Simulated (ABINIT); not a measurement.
# SnS2 (P-3m1): G0W0 with and without spin-orbit coupling

Aim: spinor G0W0 for SnS2 (P-3m1) beside the scalar-relativistic result.

Calculated with ABINIT 10.8.3; PBE and many-body steps on it, plane waves.

### 1. Set-up

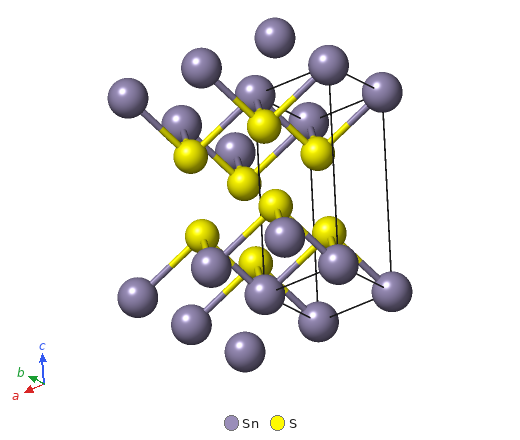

Start, viewed from a free direction; tin purple, sulfur yellow. 2×2×1 cells are drawn. Bonds to atoms that aren't drawn are left out. Some periodic images of atoms are drawn too.

 The runs that relaxed it are not among those shown.

### 2. Empty states on the mesh, 3×3×2 mesh, 84 bands

This step: ABINIT 10.8.3; DFT, PBE, plane waves, norm-conserving pseudopotentials.

The sums over transitions need many empty states on a uniform mesh; this step solves for them.

run.abi

```
acell 3*1.0 Angstrom
rprim 
  3.645599877581 0.000000028408 0.000000000000
  -1.822799963392 3.157182091815 0.000000000000
  0.000000000000 0.000000000000 5.893400000000
ntypat 2
znucl 50 16
natom 3
typat 1 2 2
xred 
  0.000000000000 0.000000000000 0.000000000000
  0.333333333333 0.666666666667 0.252321583226
  0.666666666667 0.333333333333 0.747678416774
pp_dirpath "pseudos"
pseudos "Sn.upf, S.upf"
ecut 38
ngkpt 3 3 2
nshiftk 1
shiftk 0 0 0
kptopt 1
chksymbreak 0
iscf -2
irdden 1
istwfk *1
nband 84
nbdbuf 6
tolwfr 1e-09
nstep 60
prtvol 0
indata_prefix "in"
outdata_prefix "out"
tmpdata_prefix "tmp"
```

Launch:

```console
OMP_NUM_THREADS=1 mpirun -n 4 abinit run.abi > log
```

Numbers of over 12 decimals in the logs are rounded to 6 here.

The log of the run:

```text
.Version 10.8.3 of ABINIT. v10.8.2 released Aug 2026.

 Symmetries : space group P-3 m 1 (#164); Bravais hP (primitive hexag.)
[... echo of the input left out ...]
== DATASET  1 ==================================================================
-   mpi_nproc: 4, omp_nthreads: 1 (-1 if OMP is not activated)

--- !DatasetInfo
iteration_state: {dtset: 1, }
dimensions: {natom: 3, nkpt: 6, mband: 84, nsppol: 1, nspinor: 1, nspden: 1, mpw: 5179, }
cutoff_energies: {ecut:  38.0, pawecutdg:  -1.0, }
[...]
1.69481    1.69780    1.70059    1.70059    1.73671    1.73671    1.75200    1.75742
   1.84026    1.84026    1.84386    1.85767    1.85767    1.94663    1.94665    1.96386
   1.96386    1.99831    2.01498    2.01614
 prteigrs : prtvol=0 or 1, do not print more k-points.

== END DATASET(S) ==============================================================
================================================================================

 -outvars: echo values of variables after computation  --------
            nband          84
             nkpt           6
          spgroup         164
 [... the other variables as echoed above ...]

 Calculation completed.
```

Run time: 21 s. Hardware: 4 MPI ranks of Arm Neoverse V2, shared host; peak memory 0.31 GiB.

This step gave:

| Quantity | Value |
| --- | --- |
| gap | 1.875 eV |
| k of the valence top | 0, 0, 0 |
| k of the conduction bottom | 0.3333, 0, 0.5 |
| least direct gap | 1.924 eV |
| k points computed | 6 |
| lowest point of the top converged band, above the valence top | 45.93 eV |

On this mesh the gap is 1.875 eV.

The density comes from a self-consistent run that is not shown.

### 3. Screening, 3×3×2 mesh, 78 bands, screening to 119.7 eV

The RPA dielectric matrix is built and inverted for each q.

This step: RPA screening on PBE, plane waves, norm-conserving pseudopotentials.

Edit run.abi of step 2 so:

```diff
@@ -21,10 +21,11 @@
 chksymbreak 0
-iscf -2
-irdden 1
 istwfk *1
-nband 84
-nbdbuf 6
-tolwfr 1e-09
-nstep 60
-prtvol 0
+occopt 1
+irdwfk 1
+optdriver 3
+nband 78
+ecuteps 4.4
+inclvkb 0
+awtr 1
+symchi 1
 indata_prefix "in"
```

The log of the run:

```text
.Version 10.8.3 of ABINIT. v10.8.2 released Aug 2026.

 Symmetries : space group P-3 m 1 (#164); Bravais hP (primitive hexag.)
[... echo of the input left out ...]
== DATASET  1 ==================================================================
-   mpi_nproc: 4, omp_nthreads: 1 (-1 if OMP is not activated)

--- !DatasetInfo
iteration_state: {dtset: 1, }
dimensions: {natom: 3, nkpt: 6, mband: 78, nsppol: 1, nspinor: 1, nspden: 1, mpw: 5179, }
cutoff_energies: {ecut:  38.0, pawecutdg:  -1.0, }
electrons: {nelect:   3.40000000E+01, charge:   0.00000000E+00, occopt:   1.00000000E+00, tsmear:   1.00000000E-02, }

 SCREENING: Calculation of the susceptibility and dielectric matrices

 Based on a program developped by R.W. Godby, V. Olevano, G. Onida, and L. Reining.
 Incorporated in ABINIT by V. Olevano, G.-M. Rignanese, and M. Torrent.
.Using double precision arithmetic ; gwpc =  8

[... cell and pseudopotentials left out ...]
--------------------------------------------------------------------------------

 ==== K-mesh for the wavefunctions ====
 Number of points in the irreducible wedge :     6
[... list of points left out ...]
 Together with 12 symmetry operations and time-reversal symmetry
 yields    18 points in the full Brillouin Zone.

 ==== Q-mesh for the screening function ====
 Number of points in the irreducible wedge :     6
[... list of points left out ...]
 Together with 12 symmetry operations and time-reversal symmetry
 yields    18 points in the full Brillouin Zone.

 setmesh: FFT mesh size selected  =    24x   24x   45
          total number of points  =        25920

 vcoul_init : cutoff-mode = AUXILIARY_FUNCTION
 q-points for optical limit:   1
     1)      0.000010    0.000020    0.000030

- screening: taking advantage of time-reversal symmetry
- Maximum band index for partially occupied states nbvw = 17
- Remaining bands to be divided among processors   nbcw = 61
- Number of bands treated by each node ~15

 Number of electrons calculated from density =   34.0000; Expected =   34.0000
 average of density, n =  0.074276
 r_s =    1.4758
 omega_plasma =   26.2893 [eV]

 calculating chi0 at frequencies [eV] :
  1    0.000000E+00    0.000000E+00
  2    0.000000E+00    2.628933E+01

--------------------------------------------------------------------------------
  q-point number  1        q = ( 0.000000, 0.000000, 0.000000) [r.l.u.]
--------------------------------------------------------------------------------
[... chi0 elements left out ...]
 For q-point:  0.000010 0.000020 0.000030
  dielectric constant =  12.6385
  dielectric constant without local fields =  14.8706

  Average fulfillment of the sum rule on Im[epsilon] for q-point    1 :     49.10  [%]
[... wings left out ...]
  q-point number  2        q = ( 0.333333, 0.000000, 0.000000) [r.l.u.]
--------------------------------------------------------------------------------
[... chi0 elements left out ...]
  Average fulfillment of the sum rule on Im[epsilon] for q-point    2 :     54.42  [%]

 [... 4 further q-points ...]
```

It took 8.8 s on 4 MPI ranks; peak memory 0.63 GiB; 35 s of CPU time.

This step gave:

```yaml
eps_infinity_with_local_fields_on_this_mesh_along_the_program_s_q_direction: 12.64
the_same_without_local_fields: 14.87
plasma_frequency: 26.29 eV
plane_waves_in_the_screening_matrix: 197
```

Local fields lower ε∞ by 15 %. On a Γ-centred mesh this coarse the value itself is usually too large, while a short band sum pulls it down.

### 4. Scalar-relativistic

The self-energy is evaluated for the states that the input lists, and the levels follow from it, in one-shot runs by the linearised quasiparticle equation.

This step: G0W0 on PBE, plane waves, norm-conserving pseudopotentials.

Edit run.abi of step 3 so:

```diff
@@ -24,8 +24,17 @@
 irdwfk 1
-optdriver 3
+optdriver 4
 nband 78
+gwcalctyp 0
+ecutsigx 38
+symsigma 1
+nkptgw 2
+kptgw 
+  0.0000000000 0.0000000000 0.0000000000
+  0.3333333333 0.0000000000 0.5000000000
+bdgw 
+  15 19
+  16 19
 ecuteps 4.4
-inclvkb 0
-awtr 1
-symchi 1
+irdscr 1
+ppmodel 1
 indata_prefix "in"
```

The log of the run:

```text
.Version 10.8.3 of ABINIT. v10.8.2 released Aug 2026.

 Symmetries : space group P-3 m 1 (#164); Bravais hP (primitive hexag.)
[... echo of the input left out ...]
== DATASET  1 ==================================================================
-   mpi_nproc: 4, omp_nthreads: 1 (-1 if OMP is not activated)

--- !DatasetInfo
iteration_state: {dtset: 1, }
dimensions: {natom: 3, nkpt: 6, mband: 78, nsppol: 1, nspinor: 1, nspden: 1, mpw: 5179, }
cutoff_energies: {ecut:  38.0, pawecutdg:  -1.0, }
electrons: {nelect:   3.40000000E+01, charge:   0.00000000E+00, occopt:   1.00000000E+00, tsmear:   1.00000000E-02, }

 SIGMA: Calculation of the GW corrections

 Based on a program developped by R.W. Godby, V. Olevano, G. Onida, and L. Reining.
 Incorporated in ABINIT by V. Olevano, G.-M. Rignanese, and M. Torrent.
.Using double precision arithmetic ; gwpc =  8

[... cell and pseudopotentials left out ...]
--------------------------------------------------------------------------------

 ==== K-mesh for the wavefunctions ====
 Number of points in the irreducible wedge :     6
[... list of points left out ...]
 Together with 12 symmetry operations and time-reversal symmetry
 yields    18 points in the full Brillouin Zone.

 ==== Q-mesh for screening function ====
 Number of points in the irreducible wedge :     6
[... list of points left out ...]
 Together with 12 symmetry operations and time-reversal symmetry
 yields    18 points in the full Brillouin Zone.

 vcoul_init : cutoff-mode = AUXILIARY_FUNCTION
 q-points for optical limit:   1
     1)      0.000010    0.000020    0.000030
 setmesh: FFT mesh size selected  =    36x   36x   64
          total number of points  =        82944

 Number of electrons calculated from density =   34.0000; Expected =   34.0000
 average of density, n =  0.074276
 r_s =    1.4758
 omega_plasma =   26.2893 [eV]

 === KS Band Gaps ===
  >>>> For spin  1
   Minimum direct gap =   1.9244 [eV], located at k-point      :   0.0000  0.0000  0.0000
   Fundamental gap    =   1.8749 [eV], Top of valence bands at :   0.0000  0.0000  0.0000
                                       Bottom of conduction at :   0.3333  0.0000  0.5000
 SIGMA fundamental parameters:
 PLASMON POLE MODEL  1
 number of plane-waves for SigmaX                 5179
 number of plane-waves for SigmaC and W            197
 number of plane-waves for wavefunctions          5179
 number of bands                                    78
 number of independent spin polarizations            1
 number of spinorial components                      1
 number of k-points in IBZ                           6
 number of q-points in IBZ                           6
 number of symmetry operations                      12
 number of k-points in BZ                           18
 number of q-points in BZ                           18
 number of frequencies for dSigma/dE                 9
 frequency step for dSigma/dE [eV]                0.25
 number of omega for Sigma on real axis              0
 max omega for Sigma on real axis  [eV]           0.00
 zcut for avoiding poles [eV]                     0.10

 EPSILON^-1 parameters (SCR file):
 dimension of the eps^-1 matrix on file            197
 dimension of the eps^-1 matrix used               197
 number of plane-waves for wavefunctions          5179
 number of bands                                    78
 number of q-points in IBZ                           6
 number of frequencies                               2
 number of real frequencies                          1
 number of imag frequencies                          1

 matrix elements of self-energy operator (all in [eV])

 Perturbative Calculation

--- !SelfEnergy_ee
iteration_state: {dtset: 1, }
kpoint     : [   0.000,    0.000,    0.000, ]
spin       : 1
KS_gap     :    1.924
QP_gap     :    2.809
Delta_QP_KS:    0.885
data: !SigmaeeData |
     Band     E0 <VxcDFT>   SigX SigC(E0)      Z dSigC/dE  Sig(E)    E-E0       E
       15   4.423 -13.638 -16.286   2.453   0.774  -0.292 -13.789  -0.151   4.272
       16   4.423 -13.638 -16.286   2.453   0.774  -0.292 -13.789  -0.151   4.272
       17   4.746 -13.501 -16.066   2.361   0.775  -0.291 -13.659  -0.158   4.588
       18   6.671 -13.073  -8.876  -3.291   0.801  -0.248 -12.347   0.726   7.397
       19   8.466 -10.905  -6.205  -3.971   0.812  -0.231 -10.313   0.592   9.059

--- !SelfEnergy_ee
iteration_state: {dtset: 1, }
kpoint     : [   0.333,    0.000,    0.500, ]
spin       : 1
KS_gap     :    2.377
QP_gap     :    3.267
Delta_QP_KS:    0.890
data: !SigmaeeData |
     Band     E0 <VxcDFT>   SigX SigC(E0)      Z dSigC/dE  Sig(E)    E-E0       E
       16   3.696 -12.715 -15.586   2.537   0.775  -0.291 -12.973  -0.258   3.438
       17   4.244 -13.339 -16.038   2.457   0.773  -0.293 -13.526  -0.187   4.057
       18   6.621 -12.867  -8.978  -3.009   0.799  -0.252 -12.164   0.703   7.324
       19   9.731 -11.008  -6.284  -4.008   0.808  -0.238 -10.429   0.579  10.311

== END DATASET(S) ==============================================================
================================================================================

 -outvars: echo values of variables after computation  --------
           etotal      0.0000000000E+00
            nband          78
             nkpt           6
          spgroup         164
 [... the other variables as echoed above ...]

 Calculation completed.
```

It took 5.2 s on 4 MPI ranks; peak memory 0.54 GiB.

This step gave:

```yaml
g0w0_gap_on_the_points_computed: 2.736 eV
starting_gap_on_the_mesh: 1.875 eV
k_of_the_valence_top: 0, 0, 0
k_of_the_conduction_bottom: 0.3333, 0, 0.5
z_at_the_valence_top: 0.775
z_at_the_conduction_bottom: 0.799
least_direct_g0w0_gap_on_the_computed_points: 2.809 eV
```

The gap on the mesh goes from 1.87 eV to 2.74 eV, a correction of +0.86 eV.

### 5. Empty states on the mesh, 3×3×2 mesh, 170 bands

This step: DFT, PBE with spin-orbit coupling, plane waves, norm-conserving pseudopotentials.

Edit run.abi of step 4 so:

```diff
@@ -16,2 +16,3 @@
 ecut 38
+nspinor 2
 ngkpt 3 3 2
@@ -21,20 +22,10 @@
 chksymbreak 0
+iscf -2
+irdden 1
 istwfk *1
-occopt 1
-irdwfk 1
-optdriver 4
-nband 78
-gwcalctyp 0
-ecutsigx 38
-symsigma 1
-nkptgw 2
-kptgw 
-  0.0000000000 0.0000000000 0.0000000000
-  0.3333333333 0.0000000000 0.5000000000
-bdgw 
-  15 19
-  16 19
-ecuteps 4.4
-irdscr 1
-ppmodel 1
+nband 170
+nbdbuf 14
+tolwfr 1e-09
+nstep 60
+prtvol 0
 indata_prefix "in"
```

The log of the run:

```text
.Version 10.8.3 of ABINIT. v10.8.2 released Aug 2026.

 Symmetries : space group P-3 m 1 (#164); Bravais hP (primitive hexag.)
[... echo of the input left out ...]
== DATASET  1 ==================================================================
-   mpi_nproc: 4, omp_nthreads: 1 (-1 if OMP is not activated)

--- !DatasetInfo
iteration_state: {dtset: 1, }
dimensions: {natom: 3, nkpt: 6, mband: 170, nsppol: 1, nspinor: 2, nspden: 1, mpw: 5179, }
cutoff_energies: {ecut:  38.0, pawecutdg:  -1.0, }
[...]
1.85773    1.85773    1.94611    1.94611    1.94710    1.94710    1.96366    1.96366
   1.96423    1.96423    1.99731    1.99731    2.01457    2.01477    2.01638    2.01884
   2.02387    2.02472
 prteigrs : prtvol=0 or 1, do not print more k-points.

== END DATASET(S) ==============================================================
================================================================================

 -outvars: echo values of variables after computation  --------
            nband         170
             nkpt           6
          spgroup         164
 [... the other variables as echoed above ...]

 Calculation completed.
```

Elapsed: 2.3 min, on 4 MPI ranks; peak memory 0.5 GiB; 9 min of CPU time.

This step gave:

```yaml
gap: 1.871 eV
k_of_the_valence_top: 0, 0, 0
k_of_the_conduction_bottom: 0.3333, 0, 0.5
least_direct_gap: 1.922 eV
k_points_computed: 6
lowest_point_of_the_top_converged_band_above_the_valence_top: 45.93 eV
```

On this mesh the gap is 1.871 eV.

The density comes from a self-consistent run that is not shown, made with spin-orbit coupling and fully relativistic files.

(Continued in part 2 of 2.)

[Paths, hosts, dates, memory and timing lines, banners, echoed tables and standing remarks are left out of the program output.]

[Logs are printed without paths, hosts, clocks, repeated set-up lines and the standing remarks that a program may print on its own settings, such as how far it seeks lower states.]

[Runs of the session that timed out or met a known fault of the program may be left out.]

[Hosts, paths, dates, database ids (printed as entryN), source tags and the programs' standing remarks are cut or masked in the printed files.]

[G0W0 gaps are taken among the corrected bands and points alone; a level outside them can change the order at an edge.]

[Where the unnamed code stands beside ABINIT at settings called matched, ABINIT's density can come from a denser mesh and the files from another edition; pairs whose starting gaps differed by over 0.03 eV were left out, so agreement reads better than it is.]
